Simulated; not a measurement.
# FH3HfO3: trial inputs and their diagnosis

3 inputs were typed for FH3HfO3. Each is run as it stands; the log then has to tell whether the result can be used.

Method: the settings change from run to run; program: unnamed code, Gaussian basis.

**1. The relaxed structure**

An earlier PBE0-D4 in a triple-zeta def2 set relaxation fixed the geometry. Hf takes a core potential in def2 sets; no spin-orbit term is included.

8 atoms, charge 0, spin multiplicity 1.

Atoms are counted from 1 here; the program's logs count them from 0.

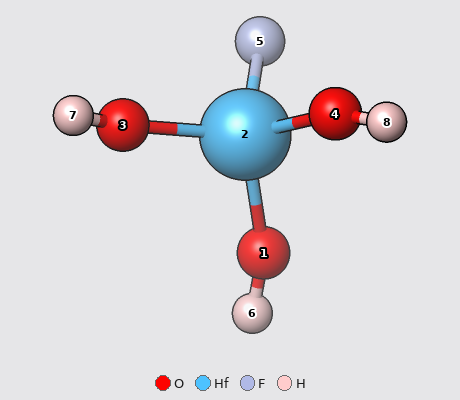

The structure; oxygen red, hafnium blue, fluorine light blue, hydrogen pink; atoms are numbered from 1 in the order of the file.

**2. Input 1**

File in.yaml:

```yaml
crystal:
  periodic: [true, true, true]
  atoms:
    - {symbol: O, position_ang: [-1.097425, 1.332870, 0.637697]}
    - {symbol: Hf, position_ang: [0.077494, 0.153352, -0.325132]}
    - {symbol: O, position_ang: [1.724267, -0.092027, 0.637525]}
    - {symbol: O, position_ang: [-0.777735, -1.539881, -0.641920]}
    - {symbol: F, position_ang: [0.482590, 0.955739, -2.025412]}
    - {symbol: H, position_ang: [-1.435557, 1.926445, 1.299056]}
    - {symbol: H, position_ang: [2.457479, -0.506113, 1.079107]}
    - {symbol: H, position_ang: [-1.431114, -2.230385, -0.660922]}
basis:
  gaussian: {orbitals: def2-mTZVP, fitting: {mean_field: def2-universal-jkfit}}
hamiltonian: {xc: {name: B97M-V}, pseudopotentials: {relativity: scalar}}
scf: {lower_state_search: full}
```

Launch:

```bash
> dft run in.yaml --threads 4 --pin off --events-out ev --progress --plain --max-ram 10444MiB
```

Output:

```text
Error: YAML parse error: error: line 2 column 3: crystal: missing field `lattice` (a structure is typed as `lattice` and `atoms`, a molecule's as `atoms` in Å alone, or read from a run's directory, `checkpoint`)
 --> <input>:2:3
  |
1 | crystal:
2 |   periodic: [true, true, true]
  |   ^ crystal: missing field `lattice` (a structure is typed as `lattice` and `atoms`, a molecule's as `atoms` in Å alone, or read from a run's directory, `checkpoint`)
3 |   atoms:
4 |     - {symbol: O, position_ang: [-1.097425, 1.332870, 0.637697]}
  |
```

It took 0.05 s on 4 threads of Arm Neoverse V2, shared host.

What is wrong: Refused before any calculation. The molecule is marked periodic without a cell. To mend it, set periodic to false, or give a lattice.

**3. Input 2**

File in.yaml:

```yaml
crystal:
  periodic: [false, false, false]
  atoms:
    - {symbol: O, position_ang: [-2.414335, 2.932314, 1.402934]}
    - {symbol: Hf, position_ang: [0.170487, 0.337374, -0.715291]}
    - {symbol: O, position_ang: [3.793388, -0.202459, 1.402556]}
    - {symbol: O, position_ang: [-1.711017, -3.387738, -1.412223]}
    - {symbol: F, position_ang: [1.061698, 2.102627, -4.455905]}
    - {symbol: H, position_ang: [-3.158226, 4.238178, 2.857924]}
    - {symbol: H, position_ang: [5.406455, -1.113449, 2.374035]}
    - {symbol: H, position_ang: [-3.148451, -4.906847, -1.454029]}
basis:
  gaussian: {orbitals: def2-TZVPD}
hamiltonian: {xc: {name: PBEsol}}
output: {forces: true}
```

The command is unchanged.

Output:

```text
Functional definition: PBEsol
  name "PBEsol"
  cite "Perdew et al., Phys. Rev. Lett. 100, 136406 (2008) doi:10.1103/PhysRevLett.100.136406"
  cite "Perdew, Burke & Ernzerhof, Phys. Rev. Lett. 77, 3865 (1996) doi:10.1103/PhysRevLett.77.3865"
  parent pbesol
  exchange = pbesol_x
  correlation = pbesol_c
1269 factors; their error is unknown
mean field evaluation 1: about -10059.6263 eV, gradient 1.7e2 eV
mean field evaluation 2: about -7972.7716 eV, gradient 5.7e2 eV
mean field evaluation 4: about -9717.2989 eV, gradient 1.8e2 eV
mean field evaluation 8: about -10145.5571 eV, gradient 1.0e1 eV
mean field evaluation 16: about -10147.6820 eV, gradient 3.7e-1 eV
mean field evaluation 32: about -10147.7042 eV, gradient 5.8e-2 eV
mean field evaluation 64: about -10147.7260 eV, gradient 2.4e-2 eV
mean field evaluation 96: about -10110.6352 eV, gradient 9.1e1 eV
mean field evaluation 128: about -10147.7255 eV, gradient 3.5e-2 eV
mean field evaluation 160: about -10146.4250 eV, gradient 2.2e1 eV
mean field evaluation 192: about -10147.3399 eV, gradient 2.5e0 eV
mean field evaluation 224: about -10147.7014 eV, gradient 1.4e-1 eV
mean field evaluation 256: about -10147.7235 eV, gradient 2.2e-1 eV
mean field evaluation 288: about -10147.7189 eV, gradient 6.9e-2 eV
mean field evaluation 320: about -10147.7126 eV, gradient 1.2e0 eV
mean field evaluation 352: about -10147.6251 eV, gradient 4.9e0 eV
mean field evaluation 384: about -10131.7822 eV, gradient 5.5e1 eV
mean field evaluation 416: about -10146.7831 eV, gradient 1.8e1 eV
mean field evaluation 448: about -10147.7252 eV, gradient 6.3e-2 eV
mean field evaluation 480: about -10140.9100 eV, gradient 3.4e1 eV
mean field evaluation 512: about -10145.5143 eV, gradient 2.8e1 eV
mean field evaluation 544: about -10147.7260 eV, gradient 9.3e-4 eV
Error: SIGTERM received: run cancelled behind 554 evaluations of the mean field
```

Run time: 91 s. Hardware: 4 threads of Arm Neoverse V2, shared host.

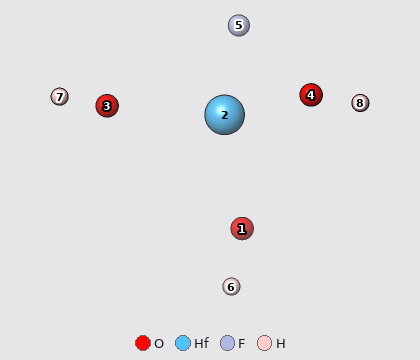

The geometry of this input.

Diagnosis: Time ran out. The geometry is stretched to more than twice its size. The shortest distance is 2.09 Å (O1–H6), against 0.95 Å in the relaxed molecule. To mend it, use the relaxed coordinates.

**4. Input 3**

File in.yaml:

```yaml
crystal:
  periodic: [false, false, false]
  atoms:
    - {symbol: O, position_ang: [-1.114047, 1.317527, 0.701619]}
    - {symbol: Hf, position_ang: [-0.003517, 0.383058, -0.299524]}
    - {symbol: O, position_ang: [1.854024, -0.002131, 0.784239]}
    - {symbol: O, position_ang: [-0.789977, -1.431281, -0.572550]}
    - {symbol: F, position_ang: [0.478975, 1.089511, -2.104662]}
    - {symbol: H, position_ang: [-1.427062, 1.957844, 1.178451]}
    - {symbol: H, position_ang: [2.423410, -0.579979, 1.231372]}
    - {symbol: H, position_ang: [-1.382635, -2.145315, -0.576853]}
basis:
  gaussian: {orbitals: def2-mTZVPP, fitting: {mean_field: def2-universal-jkfit}}
hamiltonian: {xc: {name: PBE}, dispersion: d4}
relax: {f_tol: 0.0001, max_steps: 3}
output: {forces: true}
```

The command is unchanged.

Output:

```text
Functional definition: PBE
  name "PBE"
  cite "Perdew, Burke & Ernzerhof, Phys. Rev. Lett. 77, 3865 (1996) doi:10.1103/PhysRevLett.77.3865"
  parent pbe
  parameter kappa = 0.804
  parameter beta = 0.06672455060314922
  exchange = pbe_x(kappa = kappa, mu = beta*pi^2/3)
  correlation = pbe_c(beta = beta)
589 factors; integrals over basis functions are off by at most 1.6e0 eV
mean field evaluation 1: about -10191.7078 eV, gradient 1.2e2 eV
mean field evaluation 2: about -9929.9436 eV, gradient 3.4e2 eV
mean field evaluation 4: about -10211.4711 eV, gradient 4.7e1 eV
mean field evaluation 8: about -10214.8308 eV, gradient 5.8e-1 eV
mean field evaluation 16: about -10214.8309 eV, gradient 5.1e-5 eV
mean field -10214.83088384 eV, -375.3881111200 hartree, gradient 5.1e-5 eV, S^2 0.000000; 0 other end points of the search recorded, 0 dependent functions left out
the calculation of the forces begins
reference -10214.83092226 eV, -375.3881125319 hartree; 24, 24 occupied and 123, 123 virtual orbitals, 589 factors
relax step   1: F+E_penalty+E_count = -10214.95455098 eV  Δ(F+E_penalty+E_count) = +0.000e0 eV  max|allowed force component| = 6.878e0 eV/Å  Δτ_max = 0.0000 Å  (28 SCF iters, accepted)
these checks for a lower state are left out or cut short: starts, cluster_reference, orbital_swaps, neighbouring_geometries, increment
589 factors; integrals over basis functions are off by at most 1.6e0 eV
mean field -10216.35396160 eV, -375.4440831952 hartree, gradient 2.4e-5 eV, S^2 0.000000; 0 other end points of the search recorded, 0 dependent functions left out
the calculation of the forces begins
reference -10216.35399978 eV, -375.4440845983 hartree; 24, 24 occupied and 123, 123 virtual orbitals, 589 factors
relax step   2: F+E_penalty+E_count = -10216.48039330 eV  Δ(F+E_penalty+E_count) = -1.526e0 eV  max|allowed force component| = 1.371e0 eV/Å  Δτ_max = 0.1984 Å  (32 SCF iters, accepted)
these checks for a lower state are left out or cut short: starts, cluster_reference, orbital_swaps, neighbouring_geometries, increment
589 factors; integrals over basis functions are off by at most 1.6e0 eV
mean field -10216.42566393 eV, -375.4467182075 hartree, gradient 7.8e-6 eV, S^2 0.000000; 0 other end points of the search recorded, 0 dependent functions left out
the calculation of the forces begins
reference -10216.42570227 eV, -375.4467196162 hartree; 24, 24 occupied and 123, 123 virtual orbitals, 589 factors
relax step   3: F+E_penalty+E_count = -10216.55029382 eV  Δ(F+E_penalty+E_count) = -6.990e-2 eV  max|allowed force component| = 1.936e-1 eV/Å  Δτ_max = 0.0814 Å  (30 SCF iters, accepted)
Error: geometry relaxation did not converge after 3 steps: max|allowed force component| = 1.94e-1 eV/Å (threshold 1.0e-4). Raise `relax.max_steps` over both its present limit and 3, loosen `relax.f_tol`, or start from a geometry closer to equilibrium. Where this run's directory can be resumed (`checkpoint.write`), a resume goes on for up to `relax.max_steps` more
```

Run time: 3.1 s. Hardware: 4 threads of Arm Neoverse V2, shared host.

**Diagnosis.** The run did not converge. The relaxation is allowed too few steps for its threshold. The start was also shaken off the relaxed geometry, so there is far to go. Fix: raise relax.max_steps.

**5. How the tries ended**

| input | level | ended | cause | time |
| --- | --- | --- | --- | --- |
| 1 | B97M-V/def2-mTZVP | refused | the molecule is marked periodic without a cell | 0.05 s |
| 2 | PBEsol/def2-TZVPD | timeout | the geometry is stretched to more than twice its size | 91 s |
| 3 | PBE/def2-mTZVPP | not converged | the relaxation is allowed too few steps for its threshold | 3.1 s |

In words: 1 refused, 1 timeout, 1 not converged. A refusal costs next to no computing time.
